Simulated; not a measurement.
# ZnS: what the fields show

Input

```
crystal:
  lattice:
    - [0.0, 2.70465, 2.758743]
    - [2.70465, 0.0, 2.758743]
    - [2.70465, 2.70465, 0.0]
  atoms:
    - { symbol: Zn, position: [0.0, 0.0, 0.0] }
    - { symbol: S, position: [0.75, 0.75, 0.75] }
kpoints:
  mp_grid: { grid: [8, 8, 8] }
scf:
  occupations: { method: fermi_dirac, width: 0.01 }
hamiltonian:
  xc: pbe
  pseudopotentials: { kind: paw }
output:
  forces: true
  stress: true
  eigenvalues: true
  efg: { contact_densities: true }
  write_density: true
  write_potential: true
  elf: true
  volumetric_format: npy
```

Launched as:

```sh
dft run input.yaml --threads 1 --pin off --max-ram 3072MiB --backend cpu --events-out ev --progress --plain --runs-dir out
```

Below, planes, directions and counts refer to the conventional cell (a = 3.82 Å, b = 3.82 Å, c = 5.52 Å, α = 90.00°, β = 90.00°, γ = 90.00°).

Space group I-4m2; changed on purpose from its base cell (zz strain of +2 %, PAW files).

Computed with an electronic-structure code, DFT, PBE, PAW with the program's default frozen-core files, scalar-relativistic.

In a PAW calculation such maps are meaningful between the atoms, not at the nuclei.

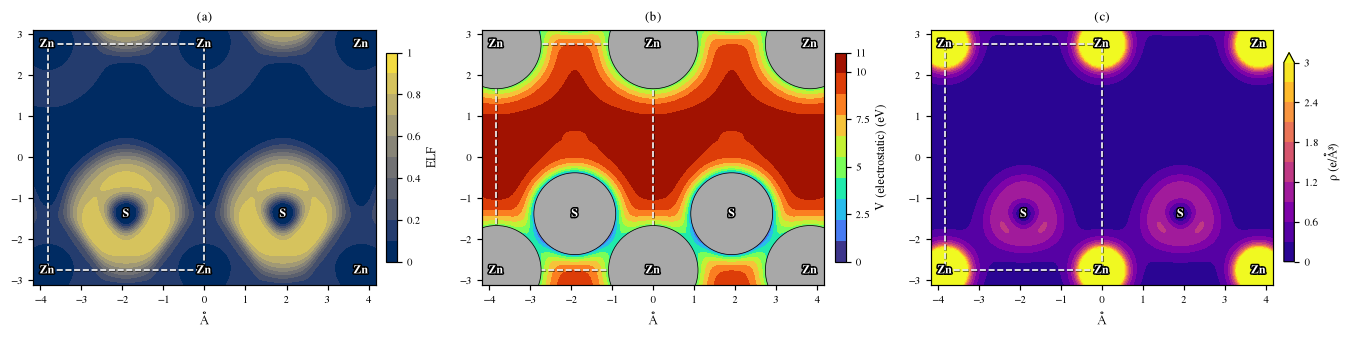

Figure 1. (a) electron localisation function; (b) electrostatic potential energy of an electron; (c) valence pseudo-density on the (100) plane of the conventional cell. Grey discs cover the atomic cores in the potential map.

Describe what can be read from this map.

The section cuts through Zn and S sites. Zn–S (2.36 Å): the density is about 0.5 e/Å³ at the midpoint; the ELF peaks at about 0.90 in the valence shell of S, 0.8 Å from its nucleus, and is about 0.55 at the midpoint. Between the atoms the lowest density in this plane is 0.01 e/Å³. Outside the cores the potential energy rises away from the atoms and is highest about 2.3 Å from the nearest atoms; its zero is arbitrary.

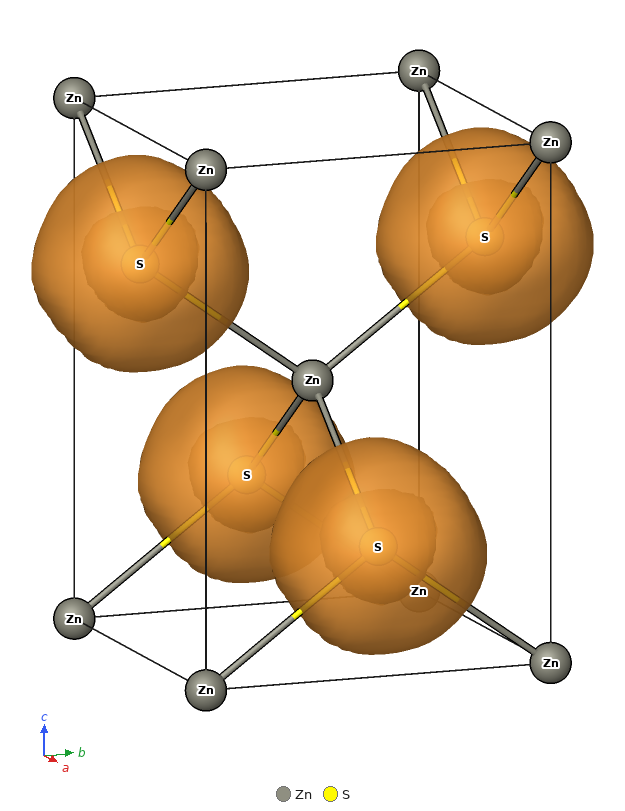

Figure 2. Isosurface of the ELF at 0.75 (orange), seen slightly off an axis. Core shells and regions of very low density are left out. Sticks mark near contacts.

What do the ELF domains correspond to?

At this value the surface marks out two regions wrapped around S (the valence shell of each), counted in one cell of 4 atoms. Regions shared between cells count once.

Metal or insulator at this level of theory?

It is gapped, with a Kohn–Sham gap of 2.0 eV on the k-point mesh (the band edges may lie off the mesh, which would make the gap smaller).

Cost: the run behind this (2 atoms in its input) took 4.5 s of wall time on one thread of Intel Xeon 6975P-C (Granite Rapids), with a peak memory of 0.4 GiB. The host was shared, so the time is rough. The program was a development build.
